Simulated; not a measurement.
# The substitutional impurity K_B in BP (F-43m) at charge +1

How does the lattice of BP (F-43m) respond to K_B at charge +1, and which states lie at the filling edge? The model is a cell of 54 host atoms with 1 B taken out and 1 K put in.

Calculated with an electronic-structure code; plane-wave PAW DFT, r2SCAN; relaxation and single points of a defect supercell at fixed charge in a uniform background.

## Step 1: Starting point

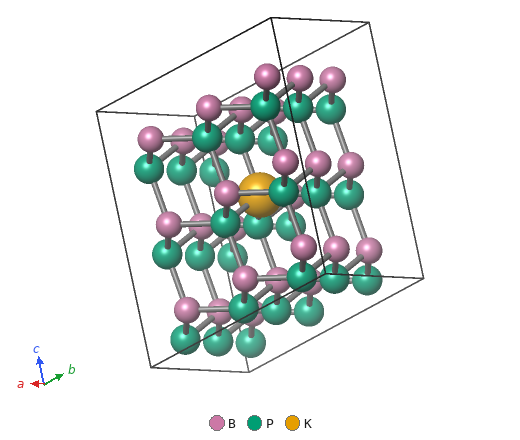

The starting structure, seen slightly off an axis (boron pink, phosphorus teal, potassium orange).

The cell holds 54 atoms: 26 B, 27 P and 1 K. Its edges and angles: a = 9.623 Å, b = 9.623 Å, c = 9.623 Å, α = 60.0°, β = 60.0°, γ = 60.0°. It derives from BP (space group F-43m). Nearest the centre at fractional (0.667, 0.333, 0.667): K47 at 0.00 Å, P22 at 1.96 Å, P40 at 1.96 Å, P24 at 1.96 Å, P28 at 1.96 Å, B41 at 3.21 Å, B35 at 3.21 Å, B29 at 3.21 Å. The cell carries charge +1.

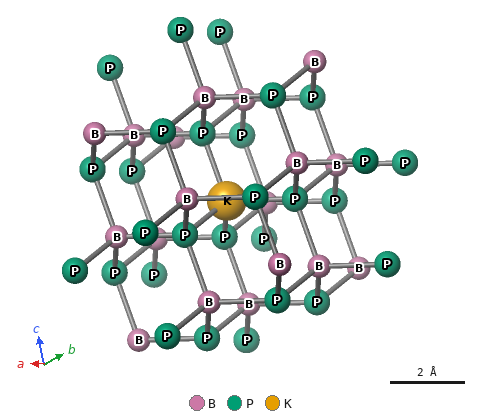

The atoms within 5 Å of the centre.

Coordinates:

```xyz
54
Lattice="0.0000 6.8046 6.8046 6.8046 0.0000 6.8046 6.8046 6.8046 0.0000" Properties=species:S:1:pos:R:3 pbc="T T T"
B     0.0000    0.0000    0.0000
P     3.4023    3.4023    3.4023
B     2.2682    2.2682    0.0000
P     5.6705    5.6705    3.4023
B     4.5364    4.5364    0.0000
P     7.9386    7.9386    3.4023
B     2.2682    0.0000    2.2682
P     5.6705    3.4023    5.6705
B     4.5364    2.2682    2.2682
P     7.9386    5.6705    5.6705
B     6.8046    4.5364    2.2682
P    10.2068    7.9386    5.6705
B     4.5364    0.0000    4.5364
P     7.9386    3.4023    7.9386
B     6.8046    2.2682    4.5364
P    10.2068    5.6705    7.9386
B     9.0727    4.5364    4.5364
P    12.4750    7.9386    7.9386
B     0.0000    2.2682    2.2682
P     3.4023    5.6705    5.6705
B     2.2682    4.5364    2.2682
P     5.6705    7.9386    5.6705
B     4.5364    6.8046    2.2682
P     7.9386   10.2068    5.6705
B     2.2682    2.2682    4.5364
P     5.6705    5.6705    7.9386
B     4.5364    4.5364    4.5364
P     7.9386    7.9386    7.9386
B     6.8046    6.8046    4.5364
P    10.2068   10.2068    7.9386
B     4.5364    2.2682    6.8046
P     7.9386    5.6705   10.2068
B     6.8046    4.5364    6.8046
P    10.2068    7.9386   10.2068
B     9.0727    6.8046    6.8046
P    12.4750   10.2068   10.2068
B     0.0000    4.5364    4.5364
P     3.4023    7.9386    7.9386
B     2.2682    6.8046    4.5364
P     5.6705   10.2068    7.9386
B     4.5364    9.0727    4.5364
P     7.9386   12.4750    7.9386
B     2.2682    4.5364    6.8046
P     5.6705    7.9386   10.2068
B     4.5364    6.8046    6.8046
P     7.9386   10.2068   10.2068
K     6.8046    9.0727    6.8046
P    10.2068   12.4750   10.2068
B     4.5364    4.5364    9.0727
P     7.9386    7.9386   12.4750
B     6.8046    6.8046    9.0727
P    10.2068   10.2068   12.4750
B     9.0727    9.0727    9.0727
P    12.4750   12.4750   12.4750
```

Known beforehand: the electronic dielectric constant, 9.31, and the static one, 9.42, computed on the host (DFPT, PBEsol, on the r2SCAN cell), and a cell off the functional's own equilibrium shifts the ionic part.

The cell's shortest repeat is 9.6 Å.

Spin is on, and the cell's moment is fixed at 1 μB.

## Step 2: Geometry, r2SCAN

Random displacements of about 0.05 Å break the site symmetry at the start, so that the relaxation can reach a distorted minimum if there is one. Forces are taken on a 2×2×2 shifted mesh. The cell holds 1 electron fewer than the neutral one, with a uniform background that keeps it neutral on the whole. The electron count is odd, so at least one spin is unpaired; this run locks the moment at 1 μB.

qp1_M1.relax/input.yaml reads:

```yaml
crystal:
  lattice:
    - [0.0, 2.26818541, 2.26818541]
    - [2.26818541, 0.0, 2.26818541]
    - [2.26818541, 2.26818541, 0.0]
  atoms:
    - { symbol: B, position: [0.0, 0.0, 0.0] }
    - { symbol: P, position: [0.75, 0.75, 0.75] }
  supercell: [3, 3, 3]
  defects: [{ substitution: { at: 46, symbol: K } }]
total_charge: 1
basis:
  ecutwfc: 500
  xc_grid: 2
hamiltonian:
  xc: r2scan
  pseudopotentials: { kind: paw, paw: { folder: soft_1 } }
kpoints:
  mp_grid: { grid: [2, 2, 2], shift: [0.5, 0.5, 0.5] }
magnetization:
  spin_polarized: true
  initial_magnetization: 1
  spin_locking: { lock_magnetization: hard }
scf:
  occupations: { method: fixed }
  max_iter: 80
output:
  forces: true
  charged_corrections: { epsilon: 9.31, static_epsilon: 9.42 }
relax:
  f_tol: 0.02
  max_steps: 80
  random_displacement: { amplitude: 0.05, seed: 7987 }
checkpoint:
  write: "../qp1_M1.relax.run"
  compress: false
  write_wavefunctions: true
  write_every: 100000
```

Started as:

```console
dft run input.yaml --threads 4 --pin off --max-ram 7536MiB --backend cpu --events-out ev --progress --plain --runs-dir out
```

Numbers of over 12 decimals in the logs are rounded to 6 here.

Output:

```text
[... repeated set-up lines and file paths are left out, and long positions are rounded to six places ...]
Warning: This run holds its total moment fixed (magnetization.spin_locking.lock_magnetization: hard) and mixes its density by anderson or broyden (scf.mixing.algorithm, typed or taken by auto). [...]
Engine: dft, aarch64-unknown-linux-gnu
Pseudopotentials: kind: paw
Pseudopotential: B, paw, valence charge 3, recommended cutoff 500 eV (meta_gga), soft_1/B.paw
Pseudopotential: P, paw, valence charge 5, recommended cutoff 500 eV (meta_gga), soft_1/P.paw
Pseudopotential: K, paw, valence charge 9, recommended cutoff 500 eV (meta_gga), soft_1/K.paw
Functional definition: r2SCAN
  parameter k0 = 0.174
  parameter k1 = 0.065
  parameter a1 = 4.9479
  exchange = r2scan_x(k0 = k0, k1 = k1, a1 = a1)
  correlation = r2scan_c
Crystal: 54 atoms, lattice volume = 630.129 Å³
Basis set: ecut = 500 eV, 16049 PW (Γ), exchange–correlation on 144×144×144 points (8 copies of the dense FFT grid, shifted against one another)
Bands: 165, of which v1, the nominal top of the filled ones, is band 111 counted from 1 (110 counted from 0)
Symmetry: 1 space group operations
k-points: 4 of 8 (time reversal used)
Non-local potential: B, projectors of the file, l = 0: 2, l = 1: 2, l = 2: 1
Non-local potential: P, projectors of the file, l = 0: 2, l = 1: 2, l = 2: 1
Non-local potential: K, projectors of the file, l = 0: 3, l = 1: 2, l = 2: 2
PAW form: soft (Blöchl's): semilocal exchange-correlation on the pseudo side does not see the compensation charge
PAW frozen core: B, regenerated for the run's functional (the file was generated under x = pbe(κ = 0.804, μ = 0.219515), c = pbe(β = 0.066725))
PAW frozen core: P, regenerated for the run's functional (the file was generated under x = pbe(κ = 0.804, μ = 0.219515), c = pbe(β = 0.066725))
PAW frozen core: K, regenerated for the run's functional (the file was generated under x = pbe(κ = 0.804, μ = 0.219515), c = pbe(β = 0.066725))
PAW one-centre angular grid: B, 302 points (default); XC on 223 of its mesh's 2233 points in the sphere
PAW one-centre angular grid: P, 302 points (default); XC on 160 Gauss nodes
PAW one-centre angular grid: K, 302 points (default); XC on 160 Gauss nodes
Initial density: superposition of atomic densities (chi_scale 0.1, normalization cell, long waves kept (reshape's long-wave potential 0.09 eV rms))
Starting moments: Σ|m| = 1 μB on 54 of 54 sites
Initial wavefunctions: pseudopotential atomic-orbital guess
Functional: x = r2scan, c = r2scan; τ floored in thin density (d = 2e-4 eV/Å³)
SCF iter   1: F=—  HF=-26135.524402 eV  |F-HF|=—  |Δ(HF+E_count)|=         —  Δρ=4.34e-2 (↑4.34e-2 ↓4.24e-2)  dr2=8.00e1  dr2_τ=1.46e0  dr2_m=6.60e-3  M=1.000 μB ∫|m|=1.000 μB  β_m=1.20  ethr=3.10e-3  ⟨swp⟩=6.0  Hψ=5049  notcnv=0  defer=412
preconditioner: auto → Resta (q_TF=auto, 2.291 Å⁻¹)  ε∞=4.5  [insulator: Δε(μ)=0.045 eV  Ē_g=11.725 eV  n_scr=136 (ndim 8)  ℏωp=21.9 eV  f_vac=0.000  ε∞_Penn≈4.5]
spin=Collinear: Resta preconditioning applied to the charge; magnetization (m = ρ↑ − ρ↓) channel mixes plain (no charge-response kernel on spin).
SCF iter   2: F=—  HF=-26125.977785 eV  |F-HF|=—  |Δ(HF+E_count)|=    9.55e0  Δρ=2.93e-2 (↑2.91e-2 ↓2.93e-2)  dr2=2.21e1  dr2_τ=1.40e-1  dr2_m=3.03e-2  M=1.000 μB ∫|m|=1.073 μB  β_m=1.20  ethr=3.10e-3  ⟨swp⟩=4.4  Hψ=2392  notcnv=0  defer=419  κ⁻¹=1.0e0(r=1)
SCF iter   3: F=—  HF=-26123.864969 eV  |F-HF|=—  |Δ(HF+E_count)|=    2.11e0  Δρ=1.83e-2 (↑1.83e-2 ↓1.83e-2)  dr2=8.18e0  dr2_τ=2.77e-2  dr2_m=6.13e-3  M=1.000 μB ∫|m|=1.193 μB  β_m=1.20  ethr=3.10e-3  ⟨swp⟩=3.4  Hψ=2305  notcnv=0  defer=419  κ⁻¹=8.2e-2(r=2)
SCF iter   4: F=—  HF=-26122.982770 eV  |F-HF|=—  |Δ(HF+E_count)|=   8.82e-1  Δρ=5.95e-3 (↑5.95e-3 ↓5.94e-3)  dr2=8.76e-1  dr2_τ=3.75e-3  dr2_m=4.81e-3  M=1.000 μB ∫|m|=1.720 μB  β_m=1.20  ethr=3.10e-3  ⟨swp⟩=3.8  Hψ=1785  notcnv=0  defer=419  κ⁻¹=6.9e-3(r=3)
SCF iter   5: F=—  HF=-26122.991530 eV  |F-HF|=—  |Δ(HF+E_count)|=   8.76e-3  Δρ=2.93e-3 (↑2.93e-3 ↓2.83e-3)  dr2=2.24e-1  dr2_τ=7.05e-4  dr2_m=9.53e-4  M=1.000 μB ∫|m|=1.946 μB  β_m=1.20  ethr=3.97e-4  ⟨swp⟩=2.9  Hψ=1822  notcnv=0  defer=420  κ⁻¹=2.3e-3(r=4)
SCF iter   6: F=—  HF=-26122.995339 eV  |F-HF|=—  |Δ(HF+E_count)|=   3.81e-3  Δρ=9.75e-4 (↑9.05e-4 ↓9.75e-4)  dr2=2.10e-2  dr2_τ=2.21e-4  dr2_m=6.84e-4  M=1.000 μB ∫|m|=2.073 μB  β_m=1.20  ethr=1.01e-4  ⟨swp⟩=3.0  Hψ=1951  notcnv=0  defer=420  κ⁻¹=2.3e-4(r=5)
SCF iter   7: F=—  HF=-26123.001482 eV  |F-HF|=—  |Δ(HF+E_count)|=   6.14e-3  Δρ=5.48e-4 (↑5.31e-4 ↓5.48e-4)  dr2=5.33e-3  dr2_τ=8.64e-5  dr2_m=7.66e-5  M=1.000 μB ∫|m|=2.043 μB  β_m=1.20  ethr=9.51e-6  ⟨swp⟩=3.9  Hψ=1976  notcnv=0  defer=420  κ⁻¹=7.5e-5(r=6)
SCF iter   8: F=—  HF=-26123.002948 eV  |F-HF|=—  |Δ(HF+E_count)|=   1.47e-3  Δρ=2.65e-4 (↑2.65e-4 ↓2.55e-4)  dr2=8.67e-4  dr2_τ=2.18e-5  dr2_m=2.39e-5  M=1.000 μB ∫|m|=2.024 μB  β_m=1.20  ethr=2.41e-6  ⟨swp⟩=3.0  Hψ=2043  notcnv=0  defer=420  κ⁻¹=1.7e-5(r=7)
SCF iter   9: F=—  HF=-26123.003473 eV  |F-HF|=—  |Δ(HF+E_count)|=   5.25e-4  Δρ=1.51e-4 (↑1.48e-4 ↓1.51e-4)  dr2=3.04e-4  dr2_τ=5.83e-6  dr2_m=4.80e-6  M=1.000 μB ∫|m|=2.032 μB  β_m=1.20  ethr=3.92e-7  ⟨swp⟩=2.6  Hψ=1863  notcnv=0  defer=420  κ⁻¹=2.2e-6(r=8)
SCF iter  10: F=—  HF=-26123.003664 eV  |F-HF|=—  |Δ(HF+E_count)|=   1.91e-4  Δρ=5.53e-5 (↑5.53e-5 ↓5.32e-5)  dr2=3.84e-5  dr2_τ=6.35e-7  dr2_m=8.16e-7  M=1.000 μB ∫|m|=2.041 μB  β_m=1.20  ethr=1.38e-7  ⟨swp⟩=3.0  Hψ=1832  notcnv=0  defer=420  κ⁻¹=1.8e-6(r=8)
SCF iter  11: F=—  HF=-26123.003686 eV  |F-HF|=—  |Δ(HF+E_count)|=   2.24e-5  Δρ=1.74e-5 (↑1.74e-5 ↓1.51e-5)  dr2=4.51e-6  dr2_τ=6.59e-8  dr2_m=3.47e-7  M=1.000 μB ∫|m|=2.041 μB  β_m=1.20  ethr=4.52e-9  ⟨swp⟩=5.0  Hψ=3929  notcnv=0  κ⁻¹=8.8e-7(r=8)
SCF iter  12: F=-26123.003688 eV  HF=-26123.003688 eV  |F-HF|=4.16e-7  |Δ(HF+E_count)|=   1.96e-6  Δρ=6.70e-6 (↑6.70e-6 ↓6.49e-6)  dr2=9.27e-7  dr2_τ=2.53e-8  dr2_m=2.32e-8  M=1.000 μB ∫|m|=2.039 μB  ethr=2.04e-9  ⟨swp⟩=5.0  Hψ=3619  notcnv=0
SCF 1 converged in 12 iterations: F = -26123.003688 eV  dr2 = 9.27e-7
  greatest PAW one-centre occupation: 0.993 electrons in one spin orbital (limit 2), on the K atom at site 46 (counted from 0), in its partial waves of l = 0
relax step   1: F+E_penalty+E_count = -26123.00368801 eV  Δ(F+E_penalty+E_count) = +0.000e0 eV  max|allowed force component| = 8.037e0 eV/Å  Δτ_max = 0.0000 Å  (12 SCF iters, dr2 threshold 1.00e-5 eV, accepted)
[... the SCF cycles and remarks between the steps are left out from here to the last step ...]
[...]
iter 1 solved again at ethr=1.16e-9 eV; its pass at ethr=3.10e-3 eV (dr2=2.57e-6 eV) is discarded
SCF iter   1: F=—  HF=-26137.451308 eV  |F-HF|=—  |Δ(HF+E_count)|=         —  Δρ=1.10e-5 (↑1.10e-5 ↓1.10e-5)  dr2=2.56e-6  dr2_τ=1.83e-8  dr2_m=2.25e-8  M=1.000 μB ∫|m|=1.088 μB  β_m=1.20  ethr=1.16e-9  ⟨swp⟩=1.0  Hψ=3104  notcnv=0  defer=420
SCF iter   2: F=—  HF=-26137.451308 eV  |F-HF|=—  |Δ(HF+E_count)|=   4.15e-7  Δρ=8.16e-6 (↑8.16e-6 ↓8.05e-6)  dr2=1.20e-6  dr2_τ=7.45e-9  dr2_m=5.58e-9  M=1.000 μB ∫|m|=1.088 μB  β_m=1.20  ethr=1.16e-9  ⟨swp⟩=1.5  Hψ=940  notcnv=0  defer=420  κ⁻¹=1.0e0(r=1)
SCF iter   3: F=—  HF=-26137.451309 eV  |F-HF|=—  |Δ(HF+E_count)|=   4.63e-7  Δρ=4.50e-6 (↑4.40e-6 ↓4.50e-6)  dr2=4.23e-7  dr2_τ=2.25e-9  dr2_m=1.32e-9  M=1.000 μB ∫|m|=1.088 μB  β_m=1.20  ethr=5.44e-10  ⟨swp⟩=2.4  Hψ=1388  notcnv=0  defer=420  κ⁻¹=5.5e-2(r=2)
SCF iter   4: F=—  HF=-26137.451309 eV  |F-HF|=—  |Δ(HF+E_count)|=   1.80e-7  Δρ=1.76e-6 (↑1.76e-6 ↓1.62e-6)  dr2=5.83e-8  dr2_τ=1.12e-9  dr2_m=2.93e-9  M=1.000 μB ∫|m|=1.088 μB  β_m=1.20  ethr=4.52e-11  ⟨swp⟩=2.9  Hψ=4073  notcnv=0  κ⁻¹=3.3e-2(r=3)
SCF iter   5: F=—  HF=-26137.451309 eV  |F-HF|=—  |Δ(HF+E_count)|=   3.69e-8  Δρ=7.64e-7 (↑5.95e-7 ↓7.64e-7)  dr2=1.39e-8  dr2_τ=8.80e-11  dr2_m=9.07e-10  M=1.000 μB ∫|m|=1.088 μB  β_m=1.20  ethr=2.64e-11  ⟨swp⟩=4.0  Hψ=3153  notcnv=0  κ⁻¹=4.6e-3(r=4)
SCF iter   6: F=-26137.451309 eV  HF=-26137.451309 eV  |F-HF|=5.93e-10  |Δ(HF+E_count)|=   3.42e-9  Δρ=3.20e-7 (↑3.20e-7 ↓3.20e-7)  dr2=2.94e-9  dr2_τ=1.97e-11  dr2_m=1.87e-11  M=1.000 μB ∫|m|=1.088 μB  ethr=6.28e-12  ⟨swp⟩=3.9  Hψ=3137  notcnv=0
SCF 13 converged in 6 iterations: F = -26137.451309 eV  dr2 = 2.94e-9
relax step  13: F+E_penalty+E_count = -26137.45130876 eV  Δ(F+E_penalty+E_count) = -7.595e-7 eV  max|allowed force component| = 1.536e-2 eV/Å  Δτ_max = 0.0000 Å  (6 SCF iters, accepted)
NSCF: frozen V_eff on 4 k-points
the band table was solved once a step of the walk had ended and its energy, with any forces and stress, was formed, with the checks that follow a solve (7984 applications of the Hamiltonian). They found nothing against the state; [...]
iter 1 solved again at ethr=1.32e-12 eV; its pass at ethr=3.10e-3 eV (dr2=2.93e-9 eV) is discarded
SCF iter   1: F=—  HF=-26137.451309 eV  |F-HF|=—  |Δ(HF+E_count)|=         —  Δρ=3.21e-7 (↑3.21e-7 ↓3.21e-7)  dr2=2.93e-9  dr2_τ=1.98e-11  dr2_m=1.91e-11  M=1.000 μB ∫|m|=1.088 μB  β_m=1.20  ethr=1.32e-12  ⟨swp⟩=2.6  Hψ=4605  notcnv=0
SCF iter   2: F=-26137.451309 eV  HF=-26137.451309 eV  |F-HF|=4.37e-11  |Δ(HF+E_count)|=  1.02e-10  Δρ=2.29e-7 (↑2.28e-7 ↓2.29e-7)  dr2=1.43e-9  dr2_τ=7.59e-12  dr2_m=1.68e-12  M=1.000 μB ∫|m|=1.088 μB  ethr=1.32e-12  ⟨swp⟩=2.0  Hψ=2236  notcnv=0
SCF 14 converged in 2 iterations: F = -26137.451309 eV  dr2 = 1.43e-9
NSCF: frozen V_eff on 4 k-points
the band table was solved once a step of the walk had ended and its energy, with any forces and stress, was formed, with the checks that follow a solve (4885 applications of the Hamiltonian). They found nothing against the state; [...]
SCF converged after 2 iterations
Stability not checked: this state was not tested for a lower state beside it, because the mixer in use, unlike msr1, does not test its closes by its own steps (another_mixer; see scf.mixing.algorithm and scf.lower_state_search)
Magnetization: 1.0000 μB (111.0000 up, 110.0000 down)
Absolute magnetization: 1.0905 μB (∫|ρ↑−ρ↓|, with the PAW one-centre terms)
Spin contamination: 0.0062 ħ² per cell (⟨S²⟩ above its minimum at these occupations)
Per-site moments (μB) at R_I (Å): [(-0.000460398, 0.807828), (0.011437, 0.797594), (0.000357159, 0.808553), [... 51 left out ...]
Free energy (F): -26137.451309 eV
Harris-Foulkes:  -26137.451309 eV  (|F-HF|=4.37e-11)
Internal energy: -26137.451309 eV  (E = F + TS)
E sigma→0 (E₀):  -26137.451309 eV
Fermi energy:    9.897769 (↑ 9.897769, ↓ 9.819502) eV
--- Per-component energies (eV) ---
  E_band       = 481.220866
  E_kinetic    = 3476.993122
  E_local      = -2074.407438  (includes V_loc(G=0)·N_el)
  E_nonlocal   = 1057.087032
  E_hartree    = 632.917585
  E_xc         = -2841.258555
  E_vxc        = -3086.124861  (∫ρ·V_xc dr)
  E_paw        = -18141.519246  (= ΣΔE_a)
  E_vpaw       = -300.515655  (= ΣTr[D̂ρ^β])
  E_aug_tail   = 0.000005  (compensation charges beyond the density's cutoff)
  E_vtau       = 142.353385  (kinetic-family band-sum trace: ∫τ·v_τ [+ j·A + Jᵃ·Aᵃ] dr)
  E_ewald      = -8244.135390
  E_core_change = -3.128424  (= ΣΔE_core)
  E_smearing   = -0.000000  (= −TS)
  E_closure    = -0.000000  (closes the sum)
  E_deformation_potential = 16.662801  (in the stress; not in F)
  Σ components = -26137.451309   (vs F -26137.451309, Δ=0.00e0)
--- Forces (eV/Å), atoms counted from 1 ---
  atom   1  B      0.00062298     0.00097185     0.00034917
  atom   2  P     -0.01538655     0.00516824     0.00925963
  [... 19 atoms left out ...]
  atom  22  P      0.00077576    -0.00012597     0.00403055
  [... 1 atom left out ...]
  atom  24  P      0.00054975     0.00303729    -0.00580774
  atom  25  B     -0.00875987    -0.00152850     0.00544581
  [... 2 atoms left out ...]
  atom  28  P     -0.00510725    -0.00148317     0.00788166
  atom  29  B      0.00421060     0.00245136     0.00259715
  [... 5 atoms left out ...]
  atom  35  B     -0.00423541     0.00370401    -0.00522932
  [... 4 atoms left out ...]
  atom  40  P      0.01406373    -0.00175842    -0.00735367
  atom  41  B      0.00054821     0.00141232    -0.00100182
  [... 3 atoms left out ...]
  atom  45  B     -0.00227179    -0.00328815    -0.00247863
  [... 1 atom left out ...]
  atom  47  K     -0.00500812     0.00081755     0.00114301
  [... 7 atoms left out ...]
  max |Σ_I F_I| component: 3.09e-3 eV/Å
--- Charged-cell corrections in eV (Makov–Payne, q = +1.000 e, ε = 9.420) ---
  F (periodic)     = -26137.451309  (uncorrected; the corrections below are reported, never added to it)
  E_corr1          = +0.257494  (monopole, q²α_M/2εL)
  F Makov-Payne    = -26137.193815  (F + E_corr1; no measured alignment; for a localised charge, not one spread in a band: unchecked)
  no potential alignment in this run, which stands beside a crystal: run the host's input off dft write-host-input, and read the two finished runs by dft place-levels (neither reads a slab, a wire or a sheet, whose cell leaves a vacuum)
--- Band table (eV; the first three rows and the last of 8) ---
  k-point 0 ↑: bands = ["-21.6087", "-6.9157", "-6.0986", "-5.8384", [... 157 left out ...] "15.7320", "16.2581", "16.3225", "16.4394"]
  k-point 1 ↑: bands = ["-21.6087", "-6.6890", "-6.2966", "-5.9958", [... 157 left out ...] "15.8172", "15.8666", "15.9374", "15.9579"]
  [... further k-points left out ...]
--- Relaxed structure (13 steps of the walk, 13 accepted, 0 SCFs on fresh bases) ---
  F+E_penalty+E_count = -26137.45130876 eV   max|allowed force component| = 1.536e-2 eV/Å
  atoms:
    - { symbol: B, position: [0.002007, 4.737381831423763e-5, -0.000689] }
    - { symbol: P, position: [0.245346, 0.251577, 0.252859] }
    [... 19 atoms left out ...]
    - { symbol: P, position: [0.559194, 0.213703, 0.546209] }
    [... 1 atom left out ...]
    - { symbol: P, position: [0.565948, 0.220529, 0.995700] }
    - { symbol: B, position: [0.331713, 0.331601, 0.005638] }
    [... 2 atoms left out ...]
    - { symbol: P, position: [0.566258, 0.662534, 0.553148] }
    - { symbol: B, position: [0.328844, 0.331447, 0.663913] }
    [... 5 atoms left out ...]
    - { symbol: B, position: [0.331911, 0.673133, 0.663937] }
    [... 4 atoms left out ...]
    - { symbol: P, position: [0.933930, 0.245013, 0.577344] }
    - { symbol: B, position: [0.673449, -0.007353, 0.668720] }
    [... 3 atoms left out ...]
    - { symbol: B, position: [0.673310, 0.336290, 0.325062] }
    [... 1 atom left out ...]
    - { symbol: K, position: [0.588595, 0.353024, 0.686197] }
    [... 7 atoms left out ...]
```

Wall time 13 min (4 threads of Arm Neoverse V1, shared host); peak memory 3.6 GiB.

(Part 1 of 2 ends here.)

[Logs are printed without paths, hosts, clocks, repeated set-up lines and the standing remarks that a program may print on its own settings, such as how far it seeks lower states.]

[Hosts, paths, dates, database ids (printed as entryN), source tags and the programs' standing remarks are cut or masked in the printed files.]

[A defect's name tells the site on which it was built; relaxed atoms can leave that site.]

[For some hosts the program warned that the k-mesh of the response run may be too coarse for force constants and the static dielectric constant; such warnings are not shown here.]
